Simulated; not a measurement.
**C10H20: one molecule under many settings**

How do the results and run time of C10H20 respond when the settings are drawn wide?

Method: the settings change from run to run; program: unnamed code, Gaussian basis.

**1. The molecule**

The structure was relaxed beforehand with PBE0-D4 in a triple-zeta def2 set.

30 atoms, charge 0, spin multiplicity 1.

Atoms are counted from 1 here; the program's logs count them from 0.

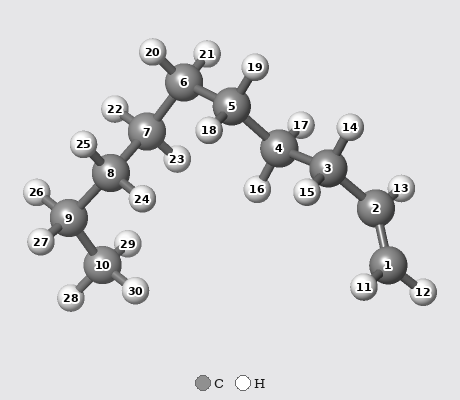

The structure; carbon grey, hydrogen white; atoms are numbered from 1 in the order of the file.

**2. RPBE/def2-SVP**

Options: D3(BJ) with three-body dispersion.

Contents of in.yaml:

```yaml
crystal:
  periodic: [false, false, false]
  atoms:
    - {symbol: C, position_ang: [-0.403246, -3.515729, -2.599284]}
    - {symbol: C, position_ang: [0.208770, -2.359368, -2.812118]}
    - {symbol: C, position_ang: [1.183569, -1.717619, -1.883900]}
    - {symbol: C, position_ang: [0.723090, -0.346587, -1.398646]}
    - {symbol: C, position_ang: [1.733730, 0.319864, -0.479991]}
    - {symbol: C, position_ang: [1.346541, 1.727297, -0.040763]}
    - {symbol: C, position_ang: [0.019740, 1.832891, 0.702454]}
    - {symbol: C, position_ang: [-0.039229, 1.010839, 1.981071]}
    - {symbol: C, position_ang: [-1.309271, 1.220493, 2.795779]}
    - {symbol: C, position_ang: [-2.574923, 0.752349, 2.095282]}
    - {symbol: H, position_ang: [-0.213998, -4.098056, -1.702245]}
    - {symbol: H, position_ang: [-1.111404, -3.924840, -3.310658]}
    - {symbol: H, position_ang: [-0.013647, -1.806917, -3.724491]}
    - {symbol: H, position_ang: [2.148770, -1.602154, -2.394478]}
    - {symbol: H, position_ang: [1.360925, -2.374075, -1.025268]}
    - {symbol: H, position_ang: [-0.238511, -0.460522, -0.887631]}
    - {symbol: H, position_ang: [0.532556, 0.300847, -2.263879]}
    - {symbol: H, position_ang: [1.893737, -0.314669, 0.399163]}
    - {symbol: H, position_ang: [2.701965, 0.366757, -0.991759]}
    - {symbol: H, position_ang: [2.143410, 2.128022, 0.596591]}
    - {symbol: H, position_ang: [1.309109, 2.375528, -0.924044]}
    - {symbol: H, position_ang: [-0.158606, 2.885825, 0.951419]}
    - {symbol: H, position_ang: [-0.797253, 1.542640, 0.034526]}
    - {symbol: H, position_ang: [0.054559, -0.055479, 1.742917]}
    - {symbol: H, position_ang: [0.830493, 1.260218, 2.600937]}
    - {symbol: H, position_ang: [-1.402581, 2.283018, 3.050239]}
    - {symbol: H, position_ang: [-1.210001, 0.688773, 3.747934]}
    - {symbol: H, position_ang: [-3.448963, 0.863116, 2.741189]}
    - {symbol: H, position_ang: [-2.769173, 1.320772, 1.182955]}
    - {symbol: H, position_ang: [-2.500138, -0.303214, 1.816687]}
basis:
  gaussian: {orbitals: def2-SVP}
hamiltonian: {xc: {name: RPBE}, dispersion: d3bjatm}
output: {forces: true}
```

Started as:

```bash
$ dft run in.yaml --threads 4 --pin off --events-out ev --progress --plain --max-ram 46080MiB --backend cpu
```

Output, cut to the lines that bear on the results:

```text
Functional definition: RPBE
  name "RPBE"
  cite "Hammer, Hansen & Nørskov, Phys. Rev. B 59, 7413 (1999) doi:10.1103/PhysRevB.59.7413"
  cite "Perdew, Burke & Ernzerhof, Phys. Rev. Lett. 77, 3865 (1996) doi:10.1103/PhysRevLett.77.3865"
[...]
2740 factors; their error is unknown
[...]
mean field -10689.32529034 eV, -392.8254589349 hartree, gradient 2.5e-5 eV, S^2 0.000000; 0 other end points of the search recorded, 0 dependent functions left out
[...]
reference -10689.32533865 eV, -392.8254607103 hartree; 40, 40 occupied and 200, 200 virtual orbitals, 2740 factors
Total energy: -10692.41555110 eV, -392.9390239233 hartree
Atom 0 at    -0.403246    -3.515729    -2.599284 Å, force    -0.336662    -0.597045     0.099636 eV/Å
Atom 1 at     0.208770    -2.359368    -2.812118 Å, force     0.445740     0.597468    -0.006651 eV/Å
Atom 2 at     1.183569    -1.717619    -1.883900 Å, force    -0.181399     0.062329    -0.060102 eV/Å
Atom 3 at     0.723090    -0.346587    -1.398646 Å, force     0.207587    -0.070694     0.068842 eV/Å
Atom 4 at     1.733730     0.319864    -0.479991 Å, force    -0.162648     0.139481    -0.038772 eV/Å
Atom 5 at     1.346541     1.727297    -0.040763 Å, force    -0.102801    -0.140919     0.031513 eV/Å
Atom 6 at     0.019740     1.832891     0.702454 Å, force     0.176876    -0.098366     0.051875 eV/Å
[...]
Atom 14 at     1.360925    -2.374075    -1.025268 Å, force     0.096077    -0.289381     0.393831 eV/Å
Atom 15 at    -0.238511    -0.460522    -0.887631 Å, force    -0.428096    -0.050590     0.222174 eV/Å
Atom 16 at     0.532556     0.300847    -2.263879 Å, force    -0.093614     0.296120    -0.380702 eV/Å
Atom 17 at     1.893737    -0.314669     0.399163 Å, force     0.076219    -0.290824     0.387493 eV/Å
Atom 18 at     2.701965     0.366757    -0.991759 Å, force     0.442010     0.001163    -0.232722 eV/Å
Atom 19 at     2.143410     2.128022     0.596591 Å, force     0.365514     0.191508     0.295344 eV/Å
Atom 20 at     1.309109     2.375528    -0.924044 Å, force    -0.011138     0.297277    -0.411425 eV/Å
Atom 21 at    -0.158606     2.885825     0.951419 Å, force    -0.099369     0.471453     0.117041 eV/Å
Atom 22 at    -0.797253     1.542640     0.034526 Å, force    -0.369049    -0.128625    -0.291353 eV/Å
Atom 23 at     0.054559    -0.055479     1.742917 Å, force     0.046001    -0.467804    -0.108955 eV/Å
Atom 24 at     0.830493     1.260218     2.600937 Å, force     0.405379     0.106517     0.267579 eV/Å
Atom 25 at    -1.402581     2.283018     3.050239 Å, force    -0.039062     0.499971     0.125595 eV/Å
Atom 26 at    -1.210001     0.688773     3.747934 Å, force     0.044717    -0.246868     0.463890 eV/Å
Atom 27 at    -3.448963     0.863116     2.741189 Å, force    -0.452278     0.052277     0.315537 eV/Å
Atom 28 at    -2.769173     1.320772     1.182955 Å, force    -0.094565     0.273213    -0.454991 eV/Å
Atom 29 at    -2.500138    -0.303214     1.816687 Å, force     0.036694    -0.515611    -0.146255 eV/Å
Dipole moment:     0.039554     0.083013     0.034768 e Å
```

Wall time 3.6 s (4 threads of AMD EPYC 7R13, shared host).

Largest force 0.745 eV/Å, dipole 0.47 D.

**3. HSE06/cc-pVTZ-DK**

Set apart from the defaults: atoms shaken by 0.03 Å, density fitting with cc-pVTZ-jkfit, D3(BJ) dispersion, relativity set to none, high accuracy, the search for lower states set to off.

Contents of in.yaml:

```yaml
crystal:
  periodic: [false, false, false]
  atoms:
    - {symbol: C, position_ang: [-0.388921, -3.563836, -2.575437]}
    - {symbol: C, position_ang: [0.196939, -2.396173, -2.819795]}
    - {symbol: C, position_ang: [1.178594, -1.786234, -1.829040]}
    - {symbol: C, position_ang: [0.727660, -0.378335, -1.359598]}
    - {symbol: C, position_ang: [1.745380, 0.355973, -0.464262]}
    - {symbol: C, position_ang: [1.359041, 1.741818, -0.044885]}
    - {symbol: C, position_ang: [0.069365, 1.815934, 0.686542]}
    - {symbol: C, position_ang: [-0.054666, 1.016143, 1.973687]}
    - {symbol: C, position_ang: [-1.326932, 1.225763, 2.849419]}
    - {symbol: C, position_ang: [-2.590916, 0.746927, 2.106421]}
    - {symbol: H, position_ang: [-0.206588, -4.132354, -1.713318]}
    - {symbol: H, position_ang: [-1.083570, -3.928878, -3.260422]}
    - {symbol: H, position_ang: [-0.023161, -1.831117, -3.709129]}
    - {symbol: H, position_ang: [2.118955, -1.609317, -2.371202]}
    - {symbol: H, position_ang: [1.344539, -2.370787, -1.008915]}
    - {symbol: H, position_ang: [-0.225643, -0.476421, -0.917438]}
    - {symbol: H, position_ang: [0.524771, 0.303512, -2.269775]}
    - {symbol: H, position_ang: [1.927634, -0.316307, 0.354283]}
    - {symbol: H, position_ang: [2.699136, 0.401969, -1.044243]}
    - {symbol: H, position_ang: [2.167217, 2.108279, 0.617846]}
    - {symbol: H, position_ang: [1.323037, 2.369678, -0.930568]}
    - {symbol: H, position_ang: [-0.150768, 2.889284, 0.934789]}
    - {symbol: H, position_ang: [-0.794319, 1.539833, 0.003458]}
    - {symbol: H, position_ang: [0.094408, -0.056469, 1.760085]}
    - {symbol: H, position_ang: [0.809512, 1.249367, 2.606996]}
    - {symbol: H, position_ang: [-1.390991, 2.264963, 3.113726]}
    - {symbol: H, position_ang: [-1.244066, 0.731330, 3.732174]}
    - {symbol: H, position_ang: [-3.479613, 0.846842, 2.734369]}
    - {symbol: H, position_ang: [-2.716920, 1.370872, 1.194007]}
    - {symbol: H, position_ang: [-2.557327, -0.291813, 1.805692]}
basis:
  gaussian: {orbitals: cc-pVTZ-DK, fitting: {mean_field: cc-pVTZ-jkfit}}
hamiltonian: {xc: {name: HSE06}, dispersion: d3bj, pseudopotentials: {relativity: none}}
accuracy: high
scf: {lower_state_search: off}
output: {forces: true}
```

Started as:

```bash
$ dft run in.yaml --threads 4 --pin off --events-out ev --progress --plain --max-ram 46080MiB --backend cuda --devices 0, --max-vram 37GiB
```

Output, cut to the lines that bear on the results:

```text
Functional definition: HSE06
  name "HSE06"
  cite "Heyd, Scuseria & Ernzerhof, J. Chem. Phys. 118, 8207 (2003) doi:10.1063/1.1564060"
  cite "Krukau, Vydrov, Izmaylov & Scuseria, J. Chem. Phys. 125, 224106 (2006) doi:10.1063/1.2404663"
  cite "Heyd & Scuseria, J. Chem. Phys. 120, 7274 (2004) doi:10.1063/1.1668634"
  cite "Ernzerhof & Perdew, J. Chem. Phys. 109, 3313 (1998) doi:10.1063/1.476928"
  cite "Perdew, Burke & Ernzerhof, Phys. Rev. Lett. 77, 3865 (1996) doi:10.1103/PhysRevLett.77.3865"
  parent pbe
[...]
  # The whole range is PBE's own exchange, as in plane waves. The composition of these papers is wPBEh.
[...]
1390 factors; integrals over basis functions are off by at most 6.9e-1 eV
1390 factors; integrals over basis functions are off by at most 5.5e-10 eV
[...]
WARN: the results are in doubt because the basis set is contracted for relativity, which is off
[...]
Atom 22 at    -0.794319     1.539833     0.003458 Å, force     0.943902     0.180823     0.566747 eV/Å
Atom 23 at     0.094408    -0.056469     1.760085 Å, force    -0.353940     0.170457     0.011921 eV/Å
Atom 24 at     0.809512     1.249367     2.606996 Å, force     0.092415     0.167303     0.014334 eV/Å
Atom 25 at    -1.390991     2.264963     3.113726 Å, force    -0.237167     0.737138    -0.055906 eV/Å
Atom 26 at    -1.244066     0.731330     3.732174 Å, force     0.494836    -1.737250     2.651040 eV/Å
Atom 27 at    -3.479613     0.846842     2.734369 Å, force    -0.038196     0.176404    -0.077334 eV/Å
Atom 28 at    -2.716920     1.370872     1.194007 Å, force    -0.188271    -0.474265     0.514012 eV/Å
Atom 29 at    -2.557327    -0.291813     1.805692 Å, force     0.326958    -0.320605    -0.094308 eV/Å
Dipole moment:     0.042817     0.070785     0.072381 e Å
In doubt: the basis set is contracted for relativity, which is off
Checks for a lower state left out: stability, starts, cluster_reference, orbital_swaps, neighbouring_geometries, increment
```

Wall time 3.5 s (1 × H100 (card shared with other runs) with 4 threads of AMD EPYC 7R13, shared host).

Largest force 4.361 eV/Å, dipole 0.53 D. The log holds a warning on this run.

**4. B2PLYP/aug-cc-pVDZ**

This run has charge -1, multiplicity 2, atoms shaken by 0.08 Å.

Contents of in.yaml:

```yaml
crystal:
  periodic: [false, false, false]
  atoms:
    - {symbol: C, position_ang: [-0.418642, -3.591857, -2.630256]}
    - {symbol: C, position_ang: [0.221598, -2.341079, -2.716146]}
    - {symbol: C, position_ang: [1.153595, -1.685752, -1.784320]}
    - {symbol: C, position_ang: [0.892062, -0.284202, -1.453778]}
    - {symbol: C, position_ang: [1.738044, 0.287514, -0.493599]}
    - {symbol: C, position_ang: [1.362512, 1.556825, -0.116080]}
    - {symbol: C, position_ang: [0.017151, 1.684095, 0.695775]}
    - {symbol: C, position_ang: [0.086604, 1.081806, 1.993819]}
    - {symbol: C, position_ang: [-1.306720, 1.127184, 2.732679]}
    - {symbol: C, position_ang: [-2.466962, 0.880614, 2.147193]}
    - {symbol: H, position_ang: [-0.378767, -4.105988, -1.671314]}
    - {symbol: H, position_ang: [-1.102616, -3.940687, -3.440167]}
    - {symbol: H, position_ang: [-0.088164, -1.786413, -3.818564]}
    - {symbol: H, position_ang: [2.259604, -1.516625, -2.624422]}
    - {symbol: H, position_ang: [1.422948, -2.279178, -1.001195]}
    - {symbol: H, position_ang: [-0.147714, -0.638905, -0.841094]}
    - {symbol: H, position_ang: [0.535960, 0.299400, -2.363031]}
    - {symbol: H, position_ang: [1.950633, -0.173626, 0.361169]}
    - {symbol: H, position_ang: [2.577621, 0.375058, -0.944657]}
    - {symbol: H, position_ang: [2.330176, 2.183896, 0.706146]}
    - {symbol: H, position_ang: [1.283636, 2.377520, -0.942112]}
    - {symbol: H, position_ang: [-0.190271, 2.785475, 0.910789]}
    - {symbol: H, position_ang: [-0.804167, 1.589330, 0.035354]}
    - {symbol: H, position_ang: [0.145628, 0.012165, 1.837590]}
    - {symbol: H, position_ang: [0.715250, 1.293987, 2.536867]}
    - {symbol: H, position_ang: [-1.633747, 2.304782, 3.091195]}
    - {symbol: H, position_ang: [-1.183806, 0.518686, 3.705513]}
    - {symbol: H, position_ang: [-3.456704, 1.039693, 2.714408]}
    - {symbol: H, position_ang: [-2.632899, 1.401536, 1.214661]}
    - {symbol: H, position_ang: [-2.510509, -0.250536, 1.750536]}
basis:
  gaussian: {orbitals: aug-cc-pVDZ}
total_charge: -1
magnetization: {spin_polarized: true, initial_magnetization: 1}
hamiltonian: {xc: {name: B2PLYP}}
output: {forces: true}
```

The command is unchanged.

Output, cut to the lines that bear on the results:

```text
Functional definition: B2PLYP
  name "B2PLYP"
  cite "Grimme, J. Chem. Phys. 124, 034108 (2006) doi:10.1063/1.2148954"
  cite "Becke, Phys. Rev. A 38, 3098 (1988) doi:10.1103/PhysRevA.38.3098"
  cite "Lee, Yang & Parr, Phys. Rev. B 37, 785 (1988) doi:10.1103/PhysRevB.37.785"
[...]
4056 factors; integrals over basis functions are off by at most 6.1e-4 eV
[...]
mean field -10661.83249132 eV, -391.8151172062 hartree, gradient 6.7e-7 eV, S^2 0.750296; 12 other end points of the search recorded, 0 dependent functions left out
10 core orbitals not correlated: weight in the atoms' cores, before any rotation towards them, 1.000 or more for the frozen orbitals, at most 0.000 for the correlated occupied ones
reference -10661.83266880 eV, -391.8151237285 hartree; 31, 30 occupied and 369, 370 virtual orbitals, 4056 factors
second order -50.87599577 eV of doubles, -0.00000000 eV of singles
[...]
Atom 20 at     1.283636     2.377520    -0.942112 Å, force     0.308137    -1.549713     0.849708 eV/Å
Atom 21 at    -0.190271     2.785475     0.910789 Å, force     0.834423    -0.411377    -0.288562 eV/Å
Atom 22 at    -0.804167     1.589330     0.035354 Å, force    -1.231401    -1.556933    -0.567733 eV/Å
Atom 23 at     0.145628     0.012165     1.837590 Å, force     0.469156    -1.015727     0.006299 eV/Å
Atom 24 at     0.715250     1.293987     2.536867 Å, force    12.354300     4.844158    10.247288 eV/Å
Atom 25 at    -1.633747     2.304782     3.091195 Å, force     2.057622    -2.282634    -0.184370 eV/Å
Atom 26 at    -1.183806     0.518686     3.705513 Å, force    -0.094584     0.941584    -1.016228 eV/Å
Atom 27 at    -3.456704     1.039693     2.714408 Å, force     1.506763    -0.257173    -0.266009 eV/Å
Atom 28 at    -2.632899     1.401536     1.214661 Å, force    -0.041881     0.652288    -0.561712 eV/Å
Atom 29 at    -2.510509    -0.250536     1.750536 Å, force    -0.232565     1.651778     0.726016 eV/Å
Dipole moment:    -0.753990     0.010278     0.489645 e Å
```

Wall time 39 s (1 × H100 (card shared with other runs) with 4 threads of AMD EPYC 7R13, shared host); peak host memory 4.9 GiB.

Largest force 18.572 eV/Å, ⟨S²⟩ 0.750.

**5. B3LYP/cc-pVTZ**

This run has charge +1, multiplicity 2, atoms shaken by 0.08 Å, a point charge of -1.00 e beside it.

Contents of in.yaml:

```yaml
crystal:
  periodic: [false, false, false]
  atoms:
    - {symbol: C, position_ang: [-0.466404, -3.464104, -2.735091]}
    - {symbol: C, position_ang: [0.336301, -2.371472, -2.836957]}
    - {symbol: C, position_ang: [1.233029, -1.672984, -1.885461]}
    - {symbol: C, position_ang: [0.651755, -0.342302, -1.255743]}
    - {symbol: C, position_ang: [1.632048, 0.367304, -0.528873]}
    - {symbol: C, position_ang: [1.437785, 1.766837, -0.038447]}
    - {symbol: C, position_ang: [0.211768, 1.826669, 0.780820]}
    - {symbol: C, position_ang: [0.080130, 1.085590, 1.927348]}
    - {symbol: C, position_ang: [-1.211120, 1.092803, 2.758485]}
    - {symbol: C, position_ang: [-2.582734, 0.953694, 2.029070]}
    - {symbol: H, position_ang: [-0.181224, -4.198834, -1.725384]}
    - {symbol: H, position_ang: [-1.043882, -3.852051, -3.170995]}
    - {symbol: H, position_ang: [0.057203, -1.925820, -3.818143]}
    - {symbol: H, position_ang: [2.264295, -1.601149, -2.281036]}
    - {symbol: H, position_ang: [1.439195, -2.270445, -1.060402]}
    - {symbol: H, position_ang: [-0.177115, -0.717613, -0.736726]}
    - {symbol: H, position_ang: [0.523108, 0.267053, -2.213413]}
    - {symbol: H, position_ang: [1.826494, -0.487177, 0.339034]}
    - {symbol: H, position_ang: [2.714182, 0.332360, -0.958209]}
    - {symbol: H, position_ang: [2.065173, 1.933695, 0.587713]}
    - {symbol: H, position_ang: [1.257286, 2.429558, -0.752787]}
    - {symbol: H, position_ang: [-0.186078, 2.849796, 0.904648]}
    - {symbol: H, position_ang: [-0.765774, 1.507894, -0.014665]}
    - {symbol: H, position_ang: [0.038412, -0.146750, 1.779671]}
    - {symbol: H, position_ang: [0.931503, 1.274199, 2.442742]}
    - {symbol: H, position_ang: [-1.477051, 2.280175, 3.095049]}
    - {symbol: H, position_ang: [-1.144377, 0.574105, 3.732049]}
    - {symbol: H, position_ang: [-3.446615, 0.728737, 2.641804]}
    - {symbol: H, position_ang: [-2.840381, 1.445270, 1.331863]}
    - {symbol: H, position_ang: [-2.650278, -0.199425, 1.778994]}
basis:
  gaussian: {orbitals: cc-pVTZ, point_charges: [{charge: -1.00, position_ang: [5.576, -0.225, -0.822]}]}
total_charge: 1
magnetization: {spin_polarized: true, initial_magnetization: 1}
hamiltonian: {xc: {name: B3LYP}}
```

The command is unchanged.

Output, cut to the lines that bear on the results:

```text
Functional definition: B3LYP
  name "B3LYP"
  cite "Stephens, Devlin, Chabalowski & Frisch, J. Phys. Chem. 98, 11623 (1994) doi:10.1021/j100096a001"
  cite "Becke, Phys. Rev. A 38, 3098 (1988) doi:10.1103/PhysRevA.38.3098"
  cite "Lee, Yang & Parr, Phys. Rev. B 37, 785 (1988) doi:10.1103/PhysRevB.37.785"
  cite "Vosko, Wilk & Nusair, Can. J. Phys. 58, 1200 (1980) doi:10.1139/p80-159"
[...]
2840 factors; their error is unknown
[...]
mean field -10685.20511023 eV, -392.6740451090 hartree, gradient 1.3e-5 eV, S^2 0.753563; 14 other end points of the search recorded, 0 dependent functions left out
reference -10685.20551619 eV, -392.6740600277 hartree; 40, 39 occupied and 540, 541 virtual orbitals, 2840 factors
Total energy: -10685.20551619 eV, -392.6740600277 hartree
```

Wall time 10 s (1 × H100 (card shared with other runs) with 4 threads of AMD EPYC 7R13, shared host).

⟨S²⟩ 0.754.

**6. revPBE/x2c-TZVPPall**

Contents of in.yaml:

```yaml
crystal:
  periodic: [false, false, false]
  atoms:
    - {symbol: C, position_ang: [-0.403246, -3.515729, -2.599284]}
    - {symbol: C, position_ang: [0.208770, -2.359368, -2.812118]}
    - {symbol: C, position_ang: [1.183569, -1.717619, -1.883900]}
    - {symbol: C, position_ang: [0.723090, -0.346587, -1.398646]}
    - {symbol: C, position_ang: [1.733730, 0.319864, -0.479991]}
    - {symbol: C, position_ang: [1.346541, 1.727297, -0.040763]}
    - {symbol: C, position_ang: [0.019740, 1.832891, 0.702454]}
    - {symbol: C, position_ang: [-0.039229, 1.010839, 1.981071]}
    - {symbol: C, position_ang: [-1.309271, 1.220493, 2.795779]}
    - {symbol: C, position_ang: [-2.574923, 0.752349, 2.095282]}
    - {symbol: H, position_ang: [-0.213998, -4.098056, -1.702245]}
    - {symbol: H, position_ang: [-1.111404, -3.924840, -3.310658]}
    - {symbol: H, position_ang: [-0.013647, -1.806917, -3.724491]}
    - {symbol: H, position_ang: [2.148770, -1.602154, -2.394478]}
    - {symbol: H, position_ang: [1.360925, -2.374075, -1.025268]}
    - {symbol: H, position_ang: [-0.238511, -0.460522, -0.887631]}
    - {symbol: H, position_ang: [0.532556, 0.300847, -2.263879]}
    - {symbol: H, position_ang: [1.893737, -0.314669, 0.399163]}
    - {symbol: H, position_ang: [2.701965, 0.366757, -0.991759]}
    - {symbol: H, position_ang: [2.143410, 2.128022, 0.596591]}
    - {symbol: H, position_ang: [1.309109, 2.375528, -0.924044]}
    - {symbol: H, position_ang: [-0.158606, 2.885825, 0.951419]}
    - {symbol: H, position_ang: [-0.797253, 1.542640, 0.034526]}
    - {symbol: H, position_ang: [0.054559, -0.055479, 1.742917]}
    - {symbol: H, position_ang: [0.830493, 1.260218, 2.600937]}
    - {symbol: H, position_ang: [-1.402581, 2.283018, 3.050239]}
    - {symbol: H, position_ang: [-1.210001, 0.688773, 3.747934]}
    - {symbol: H, position_ang: [-3.448963, 0.863116, 2.741189]}
    - {symbol: H, position_ang: [-2.769173, 1.320772, 1.182955]}
    - {symbol: H, position_ang: [-2.500138, -0.303214, 1.816687]}
basis:
  gaussian: {orbitals: x2c-TZVPPall}
hamiltonian: {xc: {name: revPBE}}
output: {forces: true}
```

Same command.

Output, cut to the lines that bear on the results:

```text
Functional definition: revPBE
  name "revPBE"
  cite "Zhang & Yang, Phys. Rev. Lett. 80, 890 (1998) doi:10.1103/PhysRevLett.80.890"
  cite "Perdew, Burke & Ernzerhof, Phys. Rev. Lett. 77, 3865 (1996) doi:10.1103/PhysRevLett.77.3865"
[...]
2980 factors; their error is unknown
[...]
mean field -10701.01378351 eV, -393.2550031362 hartree, gradient 2.7e-5 eV, S^2 0.000000; 0 other end points of the search recorded, 0 dependent functions left out
[...]
reference -10701.01387546 eV, -393.2550065156 hartree; 40, 40 occupied and 550, 550 virtual orbitals, 2980 factors
Total energy: -10701.01387546 eV, -393.2550065156 hartree
Relativity: scalar
Atom 0 at    -0.403246    -3.515729    -2.599284 Å, force    -0.287352    -0.504911     0.054465 eV/Å
Atom 1 at     0.208770    -2.359368    -2.812118 Å, force     0.174395     0.338121    -0.180936 eV/Å
[...]
Atom 20 at     1.309109     2.375528    -0.924044 Å, force     0.010706     0.163486    -0.195108 eV/Å
Atom 21 at    -0.158606     2.885825     0.951419 Å, force    -0.046910     0.241177     0.043142 eV/Å
Atom 22 at    -0.797253     1.542640     0.034526 Å, force    -0.163081    -0.022542    -0.135617 eV/Å
Atom 23 at     0.054559    -0.055479     1.742917 Å, force     0.024602    -0.216268    -0.013453 eV/Å
Atom 24 at     0.830493     1.260218     2.600937 Å, force     0.194051     0.041907     0.148731 eV/Å
Atom 25 at    -1.402581     2.283018     3.050239 Å, force    -0.025795     0.233560     0.081001 eV/Å
Atom 26 at    -1.210001     0.688773     3.747934 Å, force     0.015990    -0.109172     0.232957 eV/Å
Atom 27 at    -3.448963     0.863116     2.741189 Å, force    -0.214590     0.016967     0.133976 eV/Å
Atom 28 at    -2.769173     1.320772     1.182955 Å, force    -0.079125     0.107620    -0.189254 eV/Å
Atom 29 at    -2.500138    -0.303214     1.816687 Å, force    -0.014550    -0.232573    -0.060874 eV/Å
Dipole moment:     0.052853     0.097602     0.044111 e Å
```

Run time: 3.8 s. Hardware: 1 × H100 (card shared with other runs) with 4 threads of AMD EPYC 7R13, shared host.

Largest force 0.584 eV/Å, dipole 0.57 D.

(Continued in part 2 of 2.)
